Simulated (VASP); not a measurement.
**Single-point calculation, with input and output: SrO**

- system: SrO (P6₃/mmc, 4 atoms in the cell)
- method: DFT, plane waves, PAW, settings varied from a PBE run (VASP 6.6.1)

The structure derives from a Materials Project entry. The geometry comes from this level: r2SCAN (a point of a series of strains).

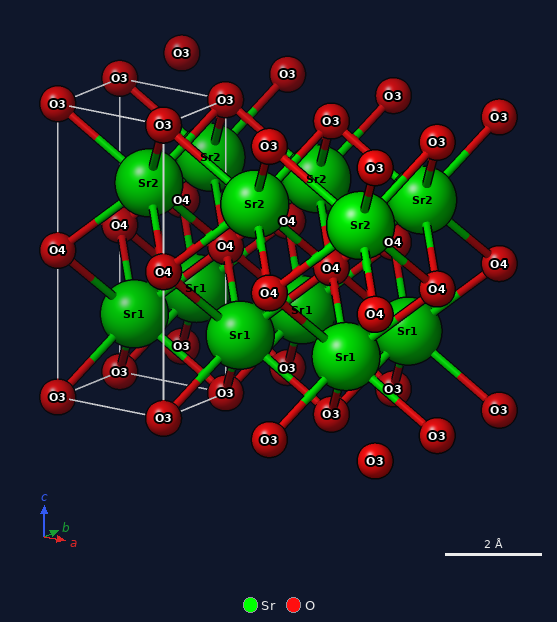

Fig. 1: The structure as given in the input (ball-and-stick view of the cell of the calculation, repeated 3 × 2 × 1, seen slightly off an axis; atoms are numbered from 1 in the order of the input). Near neighbours in the crystal (not all of them lie inside the picture): Sr has 6 O at 2.57 Å; O has 6 Sr at 2.57 Å.

INCAR:
```
ENCUT = 520.000000
SIGMA = 0.020000
EDIFF = 1.00e-07
GGA = PE
PREC = Accurate
IBRION = -1
ISIF = 2
ISMEAR = -1
NBANDS = 24
NELM = 120
NSW = 0
LASPH = .TRUE.
LCHARG = .FALSE.
LWAVE = .FALSE.
LREAL = .FALSE.
NELECT = 31.9
BMIX = 3.0
IVDW = 10
```

KPOINTS:
```
KPOINTS created by Atomic Simulation Environment
0
Gamma
12 12 4
0 0 0
```

POSCAR:
```
Sr O
 1.0000000000000000
     3.5471277480423162    0.0000000000286281    0.0000000000000000
    -1.7735638740459507    3.0719027402590191    0.0000000000000000
     0.0000000000000000    0.0000000000000000    6.2083420350356864
 Sr  O
   2   2
Cartesian
 -0.0000000000165285  2.0479351601822224  1.5520855087589212
  1.7735638740128943  1.0239675801054251  4.6562565262767626
 -0.0000000000000000 -0.0000000000000000  0.0000000000000000
 -0.0000000000000000 -0.0000000000000000  3.1041710175178423
```

Run as:
```bash
mpirun -np 1 vasp_std
```

OSZICAR:
```
N       E                     dE             d eps       ncg     rms          rms(c)
DAV:   1     0.169204062819E+03    0.16920E+03   -0.15559E+04  2736   0.122E+03
DAV:   2    -0.181507597527E+02   -0.18735E+03   -0.17622E+03  3872   0.283E+02
DAV:   3    -0.280160971529E+02   -0.98653E+01   -0.97879E+01  4200   0.573E+01
DAV:   4    -0.282533348544E+02   -0.23724E+00   -0.23714E+00  3736   0.702E+00
DAV:   5    -0.282548683732E+02   -0.15335E-02   -0.15335E-02  3744   0.677E-01    0.227E+01
DAV:   6    -0.250368404886E+02    0.32180E+01   -0.48174E+00  3032   0.125E+01    0.182E+01
DAV:   7    -0.241286554444E+02    0.90819E+00   -0.24926E+00  3392   0.907E+00    0.101E+01
DAV:   8    -0.239379484788E+02    0.19071E+00   -0.77151E-01  3432   0.531E+00    0.232E+00
DAV:   9    -0.239120786944E+02    0.25870E-01   -0.10361E-01  4016   0.187E+00    0.148E+00
DAV:  10    -0.239333168677E+02   -0.21238E-01   -0.13832E-01  4936   0.229E+00    0.101E+00
DAV:  11    -0.239432225972E+02   -0.99057E-02   -0.13837E-01  4192   0.228E+00    0.658E-01
DAV:  12    -0.239363433615E+02    0.68792E-02   -0.33117E-02  4104   0.123E+00    0.390E-01
DAV:  13    -0.239371752848E+02   -0.83192E-03   -0.63581E-03  4200   0.495E-01    0.329E-01
DAV:  14    -0.239417076662E+02   -0.45324E-02   -0.19201E-02  3400   0.820E-01    0.362E-01
DAV:  15    -0.239397398431E+02    0.19678E-02   -0.48178E-03  4048   0.497E-01    0.187E-01
DAV:  16    -0.239397898229E+02   -0.49980E-04   -0.10221E-03  3488   0.160E-01    0.135E-01
DAV:  17    -0.239397896929E+02    0.13007E-06   -0.10078E-04  3272   0.630E-02    0.839E-02
DAV:  18    -0.239398038656E+02   -0.14173E-04   -0.27757E-05  3528   0.356E-02    0.660E-02
DAV:  19    -0.239398008128E+02    0.30528E-05   -0.14225E-05  3192   0.313E-02    0.138E-02
DAV:  20    -0.239397999389E+02    0.87395E-06   -0.23477E-06  4144   0.898E-03    0.880E-03
DAV:  21    -0.239397988798E+02    0.10591E-05   -0.44589E-07  2552   0.526E-03    0.514E-03
DAV:  22    -0.239397987426E+02    0.13722E-06   -0.29289E-07  2992   0.367E-03    0.489E-03
DAV:  23    -0.239397988981E+02   -0.15548E-06   -0.48100E-08  1888   0.166E-03    0.771E-04
DAV:  24    -0.239397989361E+02   -0.38054E-07   -0.17078E-08  1528   0.858E-04
   1 F= -.25344865E+02 E0= -.25344053E+02  d E =-.162520E-02
```

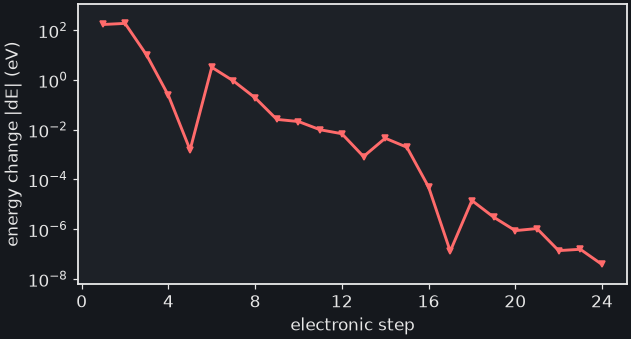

Fig. 2: Convergence of the self-consistent field: energy change |dE| against the electronic step. It takes 24 electronic steps. The density is held fixed in the first few steps, and dE rises again when its update begins.

Parts of OUTCAR:
```
k-points           NKPTS =     57   k-points in BZ     NKDIM =     57   number of bands    NBANDS=     24

   NELECT =      31.9000    total number of electrons

   dimension x,y,z NGX =    28 NGY =   28 NGZ =   48
   dimension x,y,z NGXF=    56 NGYF=   56 NGZF=   96

  energy-cutoff  :      520.00
  volume of cell :       67.65
      direct lattice vectors                 reciprocal lattice vectors
     3.547127748  0.000000000  0.000000000     0.281918237  0.162765570  0.000000000
    -1.773563874  3.071902740  0.000000000    -0.000000000  0.325531140  0.000000000
     0.000000000  0.000000000  6.208342035     0.000000000  0.000000000  0.161073600

 k-points in reciprocal lattice and weights: KPOINTS created by Atomic Simulation Env
   0.00000000  0.00000000  0.00000000       0.002
   0.08333333  0.00000000  0.00000000       0.010
   0.16666667  0.00000000  0.00000000       0.010
   0.25000000  0.00000000  0.00000000       0.010
   0.33333333  0.00000000  0.00000000       0.010
   0.41666667  0.00000000  0.00000000       0.010
   0.50000000  0.00000000  0.00000000       0.005
   0.08333333  0.08333333  0.00000000       0.010
   0.16666667  0.08333333  0.00000000       0.021
   0.25000000  0.08333333  0.00000000       0.021
   0.33333333  0.08333333  0.00000000       0.021
   0.41666667  0.08333333  0.00000000       0.021
   0.16666667  0.16666667  0.00000000       0.010
   0.25000000  0.16666667  0.00000000       0.021
   0.33333333  0.16666667  0.00000000       0.021
   0.41666667  0.16666667  0.00000000       0.010
   0.25000000  0.25000000  0.00000000       0.010
   0.33333333  0.25000000  0.00000000       0.021
   0.33333333  0.33333333  0.00000000       0.003
   0.00000000  0.00000000  0.25000000       0.003
   0.08333333  0.00000000  0.25000000       0.021
   0.16666667  0.00000000  0.25000000       0.021
   0.25000000  0.00000000  0.25000000       0.021
   0.33333333  0.00000000  0.25000000       0.021
   0.41666667  0.00000000  0.25000000       0.021
   0.50000000  0.00000000  0.25000000       0.010
   0.08333333  0.08333333  0.25000000       0.021
   0.16666667  0.08333333  0.25000000       0.042
   0.25000000  0.08333333  0.25000000       0.042
   0.33333333  0.08333333  0.25000000       0.042
   0.41666667  0.08333333  0.25000000       0.042
   0.16666667  0.16666667  0.25000000       0.021
   0.25000000  0.16666667  0.25000000       0.042
   0.33333333  0.16666667  0.25000000       0.042
   0.41666667  0.16666667  0.25000000       0.021
   0.25000000  0.25000000  0.25000000       0.021
   0.33333333  0.25000000  0.25000000       0.042
   0.33333333  0.33333333  0.25000000       0.007
   0.00000000  0.00000000  0.50000000       0.002
   0.08333333  0.00000000  0.50000000       0.010
   0.16666667  0.00000000  0.50000000       0.010
   0.25000000  0.00000000  0.50000000       0.010
   0.33333333  0.00000000  0.50000000       0.010
   0.41666667  0.00000000  0.50000000       0.010
   0.50000000  0.00000000  0.50000000       0.005
   0.08333333  0.08333333  0.50000000       0.010
   0.16666667  0.08333333  0.50000000       0.021
   0.25000000  0.08333333  0.50000000       0.021
   0.33333333  0.08333333  0.50000000       0.021
   0.41666667  0.08333333  0.50000000       0.021
   0.16666667  0.16666667  0.50000000       0.010
   0.25000000  0.16666667  0.50000000       0.021
   0.33333333  0.16666667  0.50000000       0.021
   0.41666667  0.16666667  0.50000000       0.010
   0.25000000  0.25000000  0.50000000       0.010
   0.33333333  0.25000000  0.50000000       0.021
   0.33333333  0.33333333  0.50000000       0.003

 E-fermi :   1.9513

 k-point     1 :       0.0000    0.0000    0.0000
  band No.  band energies     occupation
      1     -30.7098      2.00000
      2     -30.5998      2.00000
      3     -14.9038      2.00000
      4     -13.4001      2.00000
      5     -12.3792      2.00000
      6     -12.3792      2.00000
      7     -12.3457      2.00000
      8     -12.3266      2.00000
      9     -12.3266      2.00000
     10     -10.9100      2.00000
     11      -0.5552      2.00000
     12       1.1543      2.00000
     13       1.1543      2.00000
     14       1.3972      2.00000
     15       1.3972      2.00000
     16       2.1379      0.00018
     17       5.3892      0.00000
     18       7.2819      0.00000
     19       7.3921      0.00000
     20       8.4431      0.00000
     21       8.4431      0.00000
     22       9.6364      0.00000
     23       9.6364      0.00000
     24      10.4914      0.00000

 k-point     2 :       0.0833    0.0000    0.0000
  band No.  band energies     occupation
      1     -30.7004      2.00000
      2     -30.5940      2.00000
      3     -14.8498      2.00000
      4     -13.5647      2.00000
      5     -12.4468      2.00000
      6     -12.4060      2.00000
      7     -12.3460      2.00000
      8     -12.3297      2.00000
      9     -12.1917      2.00000
     10     -10.9775      2.00000
     11      -0.4588      2.00000
     12       1.0002      2.00000
     13       1.1911      2.00000
     14       1.3476      2.00000
     15       1.3670      2.00000
     16       2.0940      0.00159
     17       5.7032      0.00000
     18       6.8428      0.00000
     19       7.5390      0.00000
     20       8.6175      0.00000
     21       8.9950      0.00000
     22       9.7066      0.00000
     23       9.7545      0.00000
     24      10.3124      0.00000

 k-point     3 :       0.1667    0.0000    0.0000
  band No.  band energies     occupation
      1     -30.6745      2.00000
      2     -30.5784      2.00000
      3     -14.6907      2.00000
      4     -13.9049      2.00000
      5     -12.6181      2.00000
      6     -12.4677      2.00000
      7     -12.3504      2.00000
      8     -12.3490      2.00000
      9     -11.9421      2.00000
     10     -11.1694      2.00000
     11      -0.2315      2.00000
     12       0.6897      2.00000
     13       1.2171      2.00000
     14       1.2619      2.00000
     15       1.2889      2.00000
     16       2.0072      0.11558
     17       6.2153      0.00000
     18       6.5137      0.00000
     19       7.9524      0.00000
     20       9.1301      0.00000
     21       9.7688      0.00000
     22       9.8510      0.00000
     23       9.9930      0.00000
     24      10.1339      0.00000

 k-point     4 :       0.2500    0.0000    0.0000
  band No.  band energies     occupation
      1     -30.6379      2.00000
      2     -30.5578      2.00000
      3     -14.4368      2.00000
      4     -14.2611      2.00000
      5     -12.8408      2.00000
      6     -12.5422      2.00000
      7     -12.3834      2.00000
      8     -12.3716      2.00000
      9     -11.7124      2.00000
     10     -11.4526      2.00000
     11      -0.0868      2.00000
     12       0.5182      2.00000
     13       1.0498      2.00000
     14       1.0839      2.00000
     15       1.4159      2.00000
     16       1.9445      1.16936
     17       5.8313      0.00000
     18       7.3105      0.00000
     19       8.5699      0.00000
     20       9.2699      0.00000
     21       9.7736      0.00000
     22       9.9463      0.00000
     23      10.3425      0.00000
     24      10.5323      0.00000

 k-point     5 :       0.3333    0.0000    0.0000
  band No.  band energies     occupation
      1     -30.5992      2.00000
      2     -30.5388      2.00000
      3     -14.5587      2.00000
      4     -14.1096      2.00000
      5     -13.0526      2.00000
      6     -12.6114      2.00000
      7     -12.4473      2.00000
      8     -12.4214      2.00000
      9     -11.7548      2.00000
     10     -11.5439      2.00000
     11      -0.1892      2.00000
     12       0.6297      2.00000
     13       0.8932      2.00000
     14       0.8934      2.00000
     15       1.5348      2.00000
     16       1.9149      1.72144
     17       5.5771      0.00000
     18       7.7443      0.00000
     19       8.7381      0.00000
     20       9.3783      0.00000
     21      10.1727      0.00000
     22      10.6865      0.00000
     23      10.9893      0.00000
     24      11.0239      0.00000

 [... the levels of 51 k-points are left out ...]

 k-point    57 :       0.3333    0.3333    0.5000
  band No.  band energies     occupation
      1     -30.5253      2.00000
      2     -30.5253      2.00000
      3     -14.3245      2.00000
      4     -14.3245      2.00000
      5     -13.1244      2.00000
      6     -13.1244      2.00000
      7     -12.4665      2.00000
      8     -12.4665      2.00000
      9     -11.7071      2.00000
     10     -11.7071      2.00000
     11       0.0458      2.00000
     12       0.0458      2.00000
     13       1.0169      2.00000
     14       1.0169      2.00000
     15       1.4975      2.00000
     16       1.4975      2.00000
     17       7.3209      0.00000
     18       7.3209      0.00000
     19       9.0135      0.00000
     20       9.0135      0.00000
     21      10.7715      0.00000
     22      10.7715      0.00000
     23      11.5965      0.00000
     24      11.5965      0.00000

  Total      -0.92638    -0.92638    -1.77035    -0.00000     0.00000     0.00000
  in kB     -21.94007   -21.94007   -41.92863    -0.00000     0.00000     0.00000
  external pressure =      -28.60 kB  Pullay stress =        0.00 kB

 POSITION                                       TOTAL-FORCE (eV/Angst)
 -----------------------------------------------------------------------------------
     -0.00000      2.04794      1.55209        -0.000000      0.000000     -0.000000
      1.77356      1.02397      4.65626         0.000000     -0.000000     -0.000000
      0.00000      0.00000      0.00000        -0.000000      0.000000      0.000000
      0.00000      0.00000      3.10417        -0.000000      0.000000      0.000000
 -----------------------------------------------------------------------------------
    total drift:                                0.000000     -0.000000      0.000000

  FREE ENERGIE OF THE ION-ELECTRON SYSTEM (eV)
  ---------------------------------------------------
  free  energy   TOTEN  =       -25.3448652412 eV

  energy  without entropy=      -25.3432400369  energy(sigma->0) =      -25.34405264
```

Results in brief:

| quantity | value |
| --- | --- |
| outcome | converged |
| space group (tolerance 0.01 Å) | P6₃/mmc (194) |
| electrons treated | 31.900 |
| free energy | −25.3449 eV |
| Fermi energy | 1.951 eV |
| pressure | −2.86 GPa |
| largest force (length of the vector) | under 0.001 eV/Å |
| hardware | 1 CPU thread, shared host |
| wall time | 2.5 min |
| peak memory | 0.23 GiB |

Notes:

Settings chosen away from the usual ones: NELECT changed by -0.1 from the neutral count; BMIX = 3.0; IVDW = 10. These settings are looser than, or depart from, a standard set-up, so the numbers are not reference values for this system.

Hardware used: one MPI rank of Intel Xeon Platinum 8488C. The machine was shared with other jobs.
